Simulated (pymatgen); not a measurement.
# Neutron powder lines of CeMgPd

CeMgPd in the hexagonal space group P6̄2m, a = 7.673 Å and c = 4.104 Å. The neutron powder pattern was calculated from the crystal structure from 0° to 60° for neutrons of 1.494 Å (kinematic theory, the nuclei alone scatter, B factors of 0.6 to 1.1 Å²). Lines under 0.5 % of the strongest are left out.

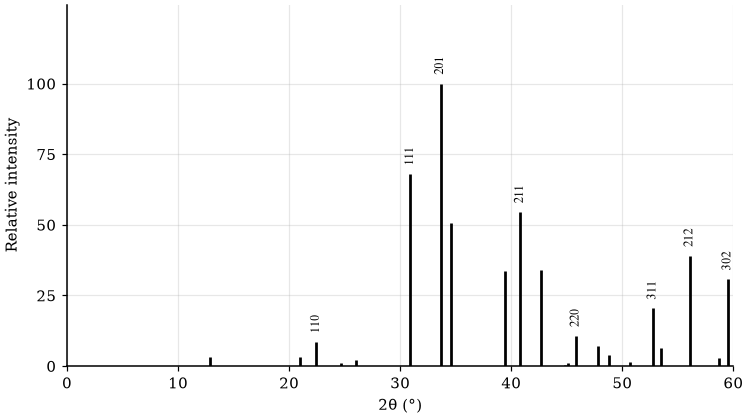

The strongest line is (201) at 2θ = 33.63°, which by Bragg's law belongs to a spacing of 2.582 Å. The next strongest, (111) at 30.92°, reaches 68 % of it. (201) gathers 12 equivalent planes, which helps it to its height in a powder. Towards low angles the pattern ends with (100) at 12.91°, from planes 6.645 Å apart.

Cost of the run (pymatgen, neutron powder pattern, CeMgPd): 1.4 s of wall time on 1 thread of Arm Neoverse V1, shared host.
